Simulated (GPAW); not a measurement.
## A GW run on BeTe (F-43m) in GPAW, with inputs changed

Aim: change inputs of a GW run on BeTe (F-43m) and see what moves.

Method: PBE and many-body steps on it, plane waves, in GPAW 26.7.0.

The database entry behind the starting cell differs from later determinations by our own check (an axis about 1.5 % short against later determinations), so it need not match the best structure at ambient conditions.

## Step 1: The structure

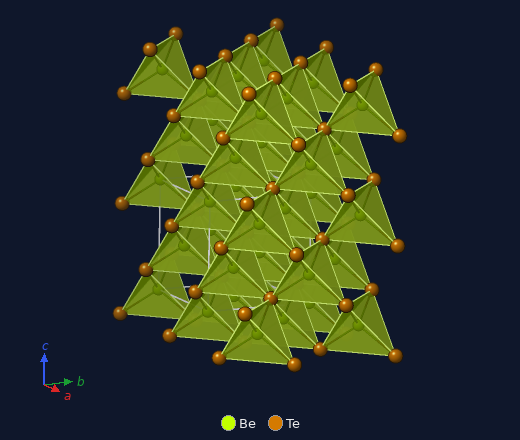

The cell as given, slightly off an axis (beryllium green, tellurium orange). 2×1×2 cells are drawn. This picture shows the conventional cell, with its axes. Some periodic images of atoms are drawn too.

As a file:

```cif
data_structure
_symmetry_space_group_name_H-M 'P 1'
_symmetry_Int_Tables_number 1
_cell_length_a 3.9174
_cell_length_b 3.9174
_cell_length_c 3.9174
_cell_angle_alpha 60.000
_cell_angle_beta 60.000
_cell_angle_gamma 60.000
_cell_volume 42.51
loop_
_atom_site_label
_atom_site_type_symbol
_atom_site_fract_x
_atom_site_fract_y
_atom_site_fract_z
_atom_site_occupancy
Be1 Be 0.00000 0.00000 0.00000 1
Te2 Te 0.25000 0.25000 0.25000 1
```

The cell and positions come from the Crystallography Open Database and are kept as given unless a step says otherwise. Spin-orbit coupling is left out unless a step names it.

## Step 2: Base

This step: GPAW 26.7.0; G0W0 on PBE, plane waves, PAW.

Now the one-shot GW correction: screening in the RPA, then the self-energy of the levels asked for.

Input file run.py:

```python
import json
import numpy as np
from gpaw.mpi import world
from gpaw.response.g0w0 import G0W0

gw = G0W0('full.gpw',
    filename='gw',
    kpts=[0, 5],
    bands=(2, 6),
    ecut=125,
    nbands=134,
    integrate_gamma='WS',
    ppa=True)
gw.calculate()
res = {mode: {k: v for k, v in r.items() if k != 'sigma_eskwn'}
       for mode, r in gw.all_results.items()}

if world.rank == 0:
    with open('result.json', 'w') as f:
        json.dump(res, f, default=lambda x: x.tolist())
```

Command:

```console
$ mpirun -n 4 gpaw python run.py
```

Numbers of over 12 decimals in the logs are rounded to 6 here.

The program printed:

```text
Using integrator: PointIntegrator
FrequencyGridDescriptor(from 0.000+0.000j to 0.000+27.211j eV, 2 points)
Nonperiodic BCs:  [False False False]
Using integrator: PointIntegrator
FrequencyGridDescriptor(from 0.000+0.000j to 0.000+27.211j eV, 2 points)
Nonperiodic BCs:  [False False False]
  ___  _ _ _
 |   || | | |
 | | || | | |
 |__ ||_____|
 |___|

BZ k-points: Symmetries present (total): 24

  [... matrices ...]
64 k-points: 4 x 4 x 4 Monkhorst-Pack grid + [1/8,1/8,1/8]
8 k-points in the irreducible part of the Brillouin zone
       k-points in crystal coordinates                weights
   0:     0.00000000    0.00000000    0.00000000          1/64
   1:     0.25000000    0.25000000    0.00000000          6/64
   2:     0.25000000    0.25000000    0.25000000          8/64
   3:     0.50000000    0.25000000   -0.25000000          6/64
   4:     0.50000000    0.25000000    0.25000000         12/64
   5:     0.50000000    0.50000000    0.00000000          3/64
   6:     0.50000000    0.50000000    0.25000000         24/64
   7:     0.50000000    0.50000000    0.50000000          4/64

Distributing spins, k-points and bands (1 x 2 x 4) over 4 processes
Number of blocks: 1

Quasi particle states:
k-points (IBZ indices): [0, 5]
Band range: (2, 6)
  [... matrices ...]
Computational parameters:
Plane wave cut-off: 125 eV
Number of bands: 134
Coulomb cutoff: None
Broadening: 0.1 eV

fxc modes: GW
Kernel: RPA
Using Godby-Needs plasmon-pole approximation:
  Fitting energy: i*E0, E0 = 1.000 Hartree
Summing all q:

Calculating screened Coulomb potential
No Coulomb truncation
FrequencyGridDescriptor(from 0.000+0.000j to 0.000+27.211j eV, 2 points)
Removing empty qpoint cache files...

Calculating chi0 body with:
    Ground state adapter containing:
    Number of spins: 1
    Number of kpoints: 64
    Number of irreducible kpoints: 8
    Number of completely occupied states: 4
    Number of partially occupied states: 4
    Occupied states memory: 0.84375 M / cpu

    Linear response parametrization:
    q_c: [0.0, 0.0, 0.0]
    Number of frequency points: 2
    Planewave cutoff: 125.0
    Number of bands: 134
    Number of planewaves: 137
    Broadening (eta): 1e-06
    comm.size: 4
    kncomm.size: 4
    blockcomm.size: 1

    Memory estimate of potentially large arrays:
        chi0_wGG: 0.572784 M / cpu
Integrating chi0 body.

Symmetries of q_c:
    Direct symmetries (Uq -> q): 24
    Indirect symmetries (TUq -> q): 24
In total 48 allowed symmetries.

  [... matrices ...]
8 groups of equivalent kpoints. 87.5% reduction.

Integral kind: response function
Integrating chi0 head and wings.

Symmetries of q_c:
    Direct symmetries (Uq -> q): 24
    Indirect symmetries (TUq -> q): 24
In total 48 allowed symmetries.

  [... matrices ...]
8 groups of equivalent kpoints. 87.5% reduction.

Integral kind: response function wings

Calculating chi0 body with:
    Ground state adapter containing:
    Number of spins: 1
    Number of kpoints: 64
    Number of irreducible kpoints: 8
    Number of completely occupied states: 4
    Number of partially occupied states: 4
    Occupied states memory: 0.84375 M / cpu

    Linear response parametrization:
[... the further q-points ...]

Results:
f:      Occupation numbers
eps:     KS-eigenvalues [eV]
vxc:     KS vxc [eV]
exx:     Exact exchange [eV]
sigma:   Self-energies [eV]
dsigma:  Self-energy derivatives
Z:       Renormalization factors
qp:      QP-energies [eV]

k-point 0 (0): (0.000, 0.000, 0.000)                GW
band       f     eps     vxc     exx   sigma  dsigma       Z      qp
                                                                   GW
   2   1.000   5.561 -14.534 -16.259   0.970  -0.248   0.802   4.956
   3   1.000   5.561 -14.534 -16.259   0.970  -0.248   0.802   4.956
   4   0.000   9.146 -10.888  -6.384  -4.091  -0.258   0.795   9.475
   5   0.000   9.146 -10.888  -6.384  -4.091  -0.258   0.795   9.475

k-point 1 (5): (0.500, 0.500, 0.000)                GW
band       f     eps     vxc     exx   sigma  dsigma       Z      qp
                                                                   GW
   2   1.000   2.726 -12.666 -15.505   1.807  -0.279   0.782   1.919
   3   1.000   2.726 -12.666 -15.505   1.807  -0.279   0.782   1.918
   4   0.000   7.420  -9.495  -5.605  -3.775  -0.231   0.813   7.513
   5   0.000   8.171 -10.359  -6.377  -3.871  -0.243   0.805   8.260
```

The job ended after 27 s (4 MPI ranks of Arm Neoverse V1, shared host; peak memory 1 GiB).

This step gave:

```
G0W0 gap on the points computed              : 2.557 eV
least direct G0W0 gap on the computed points : 4.519 eV
Z at the valence top                         : 0.8015
Z at the conduction bottom                   : 0.8126
starting gap on the mesh                     : 1.858 eV
k of the valence top                         : 0, 0, 0
k of the conduction bottom                   : 0.5, 0.5, 0
```

The gap on the mesh goes from 1.86 eV to 2.56 eV, a correction of +0.70 eV.

## Step 3: Fit frequency of the plasmon pole

Edit run.py of step 2 so:

```diff
@@ -12,3 +12,4 @@
     integrate_gamma='WS',
-    ppa=True)
+    ppa=True,
+    E0=50.0)
 gw.calculate()
```

Command:

```console
$ mpirun -n 4 gpaw python run.py
```

The program printed:

```text
Using integrator: PointIntegrator
FrequencyGridDescriptor(from 0.000+0.000j to 0.000+50.000j eV, 2 points)
Nonperiodic BCs:  [False False False]
Using integrator: PointIntegrator
FrequencyGridDescriptor(from 0.000+0.000j to 0.000+50.000j eV, 2 points)
Nonperiodic BCs:  [False False False]
  ___  _ _ _
 |   || | | |
 | | || | | |
 |__ ||_____|
 |___|

BZ k-points: Symmetries present (total): 24

  [... matrices ...]
64 k-points: 4 x 4 x 4 Monkhorst-Pack grid + [1/8,1/8,1/8]
8 k-points in the irreducible part of the Brillouin zone
       k-points in crystal coordinates                weights
   0:     0.00000000    0.00000000    0.00000000          1/64
   1:     0.25000000    0.25000000    0.00000000          6/64
   2:     0.25000000    0.25000000    0.25000000          8/64
[...]
6:     0.50000000    0.50000000    0.25000000         24/64
   7:     0.50000000    0.50000000    0.50000000          4/64

Distributing spins, k-points and bands (1 x 2 x 4) over 4 processes
Number of blocks: 1

Quasi particle states:
k-points (IBZ indices): [0, 5]
Band range: (2, 6)
  [... matrices ...]
Computational parameters:
Plane wave cut-off: 125 eV
Number of bands: 134
Coulomb cutoff: None
Broadening: 0.1 eV

fxc modes: GW
Kernel: RPA
Using Godby-Needs plasmon-pole approximation:
  Fitting energy: i*E0, E0 = 1.837 Hartree
Summing all q:

Calculating screened Coulomb potential
No Coulomb truncation
FrequencyGridDescriptor(from 0.000+0.000j to 0.000+50.000j eV, 2 points)
Removing empty qpoint cache files...

Calculating chi0 body with:
    Ground state adapter containing:
    Number of spins: 1
    Number of kpoints: 64
    Number of irreducible kpoints: 8
    Number of completely occupied states: 4
    Number of partially occupied states: 4
[...]
Number of frequency points: 2
    Planewave cutoff: 125.0
    Number of bands: 134
    Number of planewaves: 137
    Broadening (eta): 1e-06
    comm.size: 4
    kncomm.size: 4
    blockcomm.size: 1

    Memory estimate of potentially large arrays:
        chi0_wGG: 0.572784 M / cpu
Integrating chi0 body.

Symmetries of q_c:
    Direct symmetries (Uq -> q): 24
    Indirect symmetries (TUq -> q): 24
In total 48 allowed symmetries.

  [... matrices ...]
8 groups of equivalent kpoints. 87.5% reduction.

Integral kind: response function
Integrating chi0 head and wings.

Symmetries of q_c:
    Direct symmetries (Uq -> q): 24
    Indirect symmetries (TUq -> q): 24
In total 48 allowed symmetries.

  [... matrices ...]
8 groups of equivalent kpoints. 87.5% reduction.

Integral kind: response function wings

Calculating chi0 body with:
    Ground state adapter containing:
    Number of spins: 1
    Number of kpoints: 64
    Number of irreducible kpoints: 8
    Number of completely occupied states: 4
    Number of partially occupied states: 4
    Occupied states memory: 0.84375 M / cpu

    Linear response parametrization:
[... the further q-points ...]

Results:
f:      Occupation numbers
eps:     KS-eigenvalues [eV]
vxc:     KS vxc [eV]
exx:     Exact exchange [eV]
sigma:   Self-energies [eV]
dsigma:  Self-energy derivatives
Z:       Renormalization factors
qp:      QP-energies [eV]

k-point 0 (0): (0.000, 0.000, 0.000)                GW
band       f     eps     vxc     exx   sigma  dsigma       Z      qp
                                                                   GW
   2   1.000   5.561 -14.534 -16.259   0.895  -0.241   0.806   4.893
   3   1.000   5.561 -14.534 -16.259   0.895  -0.241   0.806   4.892
   4   0.000   9.146 -10.888  -6.384  -4.166  -0.247   0.802   9.417
[...]
k-point 1 (5): (0.500, 0.500, 0.000)                GW
band       f     eps     vxc     exx   sigma  dsigma       Z      qp
                                                                   GW
[...]
4   0.000   7.420  -9.495  -5.605  -3.840  -0.224   0.817   7.461
   5   0.000   8.171 -10.359  -6.377  -3.937  -0.236   0.809   8.207
```

Elapsed: 29 s, on 4 MPI ranks; peak memory 1 GiB.

This step gave:

| Item | Value |
| --- | --- |
| G0W0 gap on the points computed | 2.568 eV |
| least direct G0W0 gap on the computed points | 4.525 eV |
| Z at the valence top | 0.8060 |
| Z at the conduction bottom | 0.8167 |
| starting gap on the mesh | 1.858 eV |
| k of the valence top | 0, 0, 0 |
| k of the conduction bottom | 0.5, 0.5, 0 |

Against G0W0 in GPAW (4×4×4 mesh, 134 bands, screening to 125 eV, Godby-Needs plasmon pole), the gap moves by +0.012 eV.

## Step 4: Low response cutoff

Edit run.py of step 3 so:

```diff
@@ -9,7 +9,6 @@
     bands=(2, 6),
-    ecut=125,
+    ecut=20,
     nbands=134,
     integrate_gamma='WS',
-    ppa=True,
-    E0=50.0)
+    ppa=True)
 gw.calculate()
```

Command:

```console
$ mpirun -n 4 gpaw python run.py
```

The program printed:

```text
Using integrator: PointIntegrator
FrequencyGridDescriptor(from 0.000+0.000j to 0.000+27.211j eV, 2 points)
Nonperiodic BCs:  [False False False]
Using integrator: PointIntegrator
FrequencyGridDescriptor(from 0.000+0.000j to 0.000+27.211j eV, 2 points)
Nonperiodic BCs:  [False False False]
  ___  _ _ _
 |   || | | |
 | | || | | |
 |__ ||_____|
 |___|

BZ k-points: Symmetries present (total): 24

  [... matrices ...]
64 k-points: 4 x 4 x 4 Monkhorst-Pack grid + [1/8,1/8,1/8]
8 k-points in the irreducible part of the Brillouin zone
       k-points in crystal coordinates                weights
   0:     0.00000000    0.00000000    0.00000000          1/64
   1:     0.25000000    0.25000000    0.00000000          6/64
   2:     0.25000000    0.25000000    0.25000000          8/64
[...]
6:     0.50000000    0.50000000    0.25000000         24/64
   7:     0.50000000    0.50000000    0.50000000          4/64

Distributing spins, k-points and bands (1 x 2 x 4) over 4 processes
Number of blocks: 1

Quasi particle states:
k-points (IBZ indices): [0, 5]
Band range: (2, 6)
  [... matrices ...]
Computational parameters:
Plane wave cut-off: 20 eV
Number of bands: 134
Coulomb cutoff: None
Broadening: 0.1 eV

fxc modes: GW
Kernel: RPA
Using Godby-Needs plasmon-pole approximation:
  Fitting energy: i*E0, E0 = 1.000 Hartree
Summing all q:

Calculating screened Coulomb potential
No Coulomb truncation
FrequencyGridDescriptor(from 0.000+0.000j to 0.000+27.211j eV, 2 points)
Removing empty qpoint cache files...

Calculating chi0 body with:
    Ground state adapter containing:
    Number of spins: 1
    Number of kpoints: 64
    Number of irreducible kpoints: 8
    Number of completely occupied states: 4
    Number of partially occupied states: 4
[...]
Number of frequency points: 2
    Planewave cutoff: 20.0
    Number of bands: 134
    Number of planewaves: 15
    Broadening (eta): 1e-06
    comm.size: 4
    kncomm.size: 4
    blockcomm.size: 1

    Memory estimate of potentially large arrays:
        chi0_wGG: 0.00686646 M / cpu
Integrating chi0 body.

Symmetries of q_c:
    Direct symmetries (Uq -> q): 24
    Indirect symmetries (TUq -> q): 24
In total 48 allowed symmetries.

  [... matrices ...]
8 groups of equivalent kpoints. 87.5% reduction.

Integral kind: response function
Integrating chi0 head and wings.

Symmetries of q_c:
    Direct symmetries (Uq -> q): 24
    Indirect symmetries (TUq -> q): 24
In total 48 allowed symmetries.

  [... matrices ...]
8 groups of equivalent kpoints. 87.5% reduction.

Integral kind: response function wings

Calculating chi0 body with:
    Ground state adapter containing:
    Number of spins: 1
    Number of kpoints: 64
    Number of irreducible kpoints: 8
    Number of completely occupied states: 4
    Number of partially occupied states: 4
    Occupied states memory: 0.84375 M / cpu

    Linear response parametrization:
[... the further q-points ...]

Results:
f:      Occupation numbers
eps:     KS-eigenvalues [eV]
vxc:     KS vxc [eV]
exx:     Exact exchange [eV]
sigma:   Self-energies [eV]
dsigma:  Self-energy derivatives
Z:       Renormalization factors
qp:      QP-energies [eV]

k-point 0 (0): (0.000, 0.000, 0.000)                GW
band       f     eps     vxc     exx   sigma  dsigma       Z      qp
                                                                   GW
   2   1.000   5.561 -14.534 -16.259   1.846  -0.221   0.819   5.661
   3   1.000   5.561 -14.534 -16.259   1.846  -0.221   0.819   5.661
   4   0.000   9.146 -10.888  -6.384  -3.486  -0.235   0.810   9.971
[...]
k-point 1 (5): (0.500, 0.500, 0.000)                GW
band       f     eps     vxc     exx   sigma  dsigma       Z      qp
                                                                   GW
[...]
4   0.000   7.420  -9.495  -5.605  -3.467  -0.222   0.818   7.766
   5   0.000   8.171 -10.359  -6.377  -3.413  -0.228   0.814   8.634
```

Run time: 20 s. Hardware: 4 MPI ranks; peak memory 0.95 GiB; 80 s of CPU time.

This step gave:

* G0W0 gap on the points computed: 2.106 eV
* least direct G0W0 gap on the computed points: 4.310 eV
* Z at the valence top: 0.8193
* Z at the conduction bottom: 0.8182
* starting gap on the mesh: 1.858 eV
* k of the valence top: 0, 0, 0
* k of the conduction bottom: 0.5, 0.5, 0

## Step 5: Fewer bands

Edit run.py of step 4 so:

```diff
@@ -9,4 +9,4 @@
     bands=(2, 6),
-    ecut=20,
-    nbands=134,
+    ecut=125,
+    nbands=14,
     integrate_gamma='WS',
```

Command:

```console
$ mpirun -n 4 gpaw python run.py
```

The program printed:

```text
Using integrator: PointIntegrator
FrequencyGridDescriptor(from 0.000+0.000j to 0.000+27.211j eV, 2 points)
Nonperiodic BCs:  [False False False]
Using integrator: PointIntegrator
FrequencyGridDescriptor(from 0.000+0.000j to 0.000+27.211j eV, 2 points)
Nonperiodic BCs:  [False False False]
  ___  _ _ _
 |   || | | |
 | | || | | |
 |__ ||_____|
 |___|

BZ k-points: Symmetries present (total): 24

  [... matrices ...]
64 k-points: 4 x 4 x 4 Monkhorst-Pack grid + [1/8,1/8,1/8]
8 k-points in the irreducible part of the Brillouin zone
       k-points in crystal coordinates                weights
   0:     0.00000000    0.00000000    0.00000000          1/64
   1:     0.25000000    0.25000000    0.00000000          6/64
   2:     0.25000000    0.25000000    0.25000000          8/64
[...]
6:     0.50000000    0.50000000    0.25000000         24/64
   7:     0.50000000    0.50000000    0.50000000          4/64

Distributing spins, k-points and bands (1 x 2 x 4) over 4 processes
Number of blocks: 1

Quasi particle states:
k-points (IBZ indices): [0, 5]
Band range: (2, 6)
  [... matrices ...]
Computational parameters:
Plane wave cut-off: 125 eV
Number of bands: 14
Coulomb cutoff: None
Broadening: 0.1 eV

fxc modes: GW
Kernel: RPA
Using Godby-Needs plasmon-pole approximation:
  Fitting energy: i*E0, E0 = 1.000 Hartree
Summing all q:

Calculating screened Coulomb potential
No Coulomb truncation
FrequencyGridDescriptor(from 0.000+0.000j to 0.000+27.211j eV, 2 points)
Removing empty qpoint cache files...

Calculating chi0 body with:
    Ground state adapter containing:
    Number of spins: 1
    Number of kpoints: 64
    Number of irreducible kpoints: 8
    Number of completely occupied states: 4
    Number of partially occupied states: 4
[...]
Number of frequency points: 2
    Planewave cutoff: 125.0
    Number of bands: 14
    Number of planewaves: 137
    Broadening (eta): 1e-06
    comm.size: 4
    kncomm.size: 4
    blockcomm.size: 1

    Memory estimate of potentially large arrays:
        chi0_wGG: 0.572784 M / cpu
Integrating chi0 body.

Symmetries of q_c:
    Direct symmetries (Uq -> q): 24
    Indirect symmetries (TUq -> q): 24
In total 48 allowed symmetries.

  [... matrices ...]
8 groups of equivalent kpoints. 87.5% reduction.

Integral kind: response function
Integrating chi0 head and wings.

Symmetries of q_c:
    Direct symmetries (Uq -> q): 24
    Indirect symmetries (TUq -> q): 24
In total 48 allowed symmetries.

  [... matrices ...]
8 groups of equivalent kpoints. 87.5% reduction.

Integral kind: response function wings

Calculating chi0 body with:
    Ground state adapter containing:
    Number of spins: 1
    Number of kpoints: 64
    Number of irreducible kpoints: 8
    Number of completely occupied states: 4
    Number of partially occupied states: 4
    Occupied states memory: 0.84375 M / cpu

    Linear response parametrization:
[... the further q-points ...]

Results:
f:      Occupation numbers
eps:     KS-eigenvalues [eV]
vxc:     KS vxc [eV]
exx:     Exact exchange [eV]
sigma:   Self-energies [eV]
dsigma:  Self-energy derivatives
Z:       Renormalization factors
qp:      QP-energies [eV]

k-point 0 (0): (0.000, 0.000, 0.000)                GW
band       f     eps     vxc     exx   sigma  dsigma       Z      qp
                                                                   GW
   2   1.000   5.561 -14.534 -16.259   2.138  -0.228   0.814   5.898
   3   1.000   5.561 -14.534 -16.259   2.138  -0.228   0.814   5.898
   4   0.000   9.146 -10.888  -6.384  -2.910  -0.237   0.809  10.435
[...]
k-point 1 (5): (0.500, 0.500, 0.000)                GW
band       f     eps     vxc     exx   sigma  dsigma       Z      qp
                                                                   GW
[...]
4   0.000   7.420  -9.495  -5.605  -2.856  -0.216   0.822   8.270
   5   0.000   8.171 -10.359  -6.377  -2.857  -0.228   0.815   9.087
```

Wall time 7.6 s (4 MPI ranks); peak memory 0.82 GiB.

Numbers from this step:

| Quantity | Value |
| --- | --- |
| G0W0 gap on the points computed | 2.372 eV |
| least direct G0W0 gap on the computed points | 4.537 eV |
| Z at the valence top | 0.8143 |
| Z at the conduction bottom | 0.8221 |
| starting gap on the mesh | 1.858 eV |
| k of the valence top | 0, 0, 0 |
| k of the conduction bottom | 0.5, 0.5, 0 |

[end of part 1 of 2]

[Paths, hosts, dates, memory and timing lines, banners, echoed tables and standing remarks are left out of the program output.]

[Logs are printed without paths, hosts, clocks, repeated set-up lines and the standing remarks that a program may print on its own settings, such as how far it seeks lower states.]

[Runs of the session that timed out or met a known fault of the program may be left out.]

[Hosts, paths, dates, database ids (printed as entryN), source tags and the programs' standing remarks are cut or masked in the printed files.]
